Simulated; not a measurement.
# CdS: vibrational heat capacity

Hawleyite (CdS, space group F4̄3m, No. 216), with a = 5.760 Å. The phonons behind the curve were computed with LDA from force constants that density-functional perturbation theory gave on 4 × 4 × 4 wavevectors.

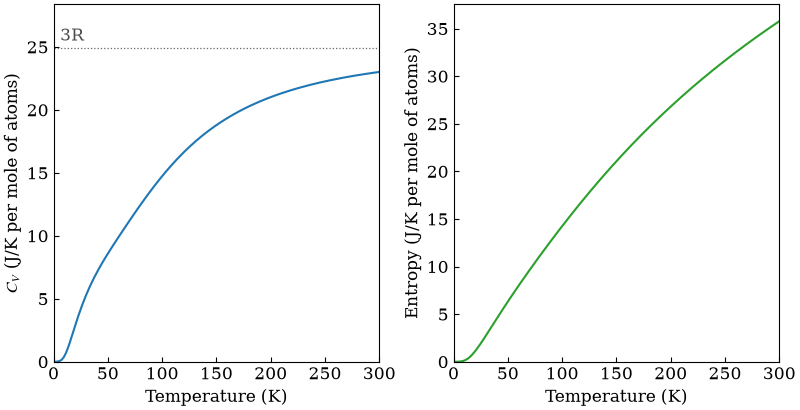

At 300 K the heat capacity is 23.0 J/K per mole of atoms, 92 % of the classical 3R = 24.9. It passes half of the classical value at 80 K. The highest phonon frequency is 306 cm⁻¹, which corresponds to 441 K: far below that temperature the stiffest modes are hardly excited. The vibrational entropy at 300 K is 35.7 J/K per mole of atoms. All of this is harmonic, at constant volume.

The run (DFPT phonons, LDA, CdS, 2 atoms, k-mesh 12×12×12, cutoff 1387.8 eV, q-mesh 4×4×4) took 43 min on 4 threads of Arm Neoverse V1, shared host.
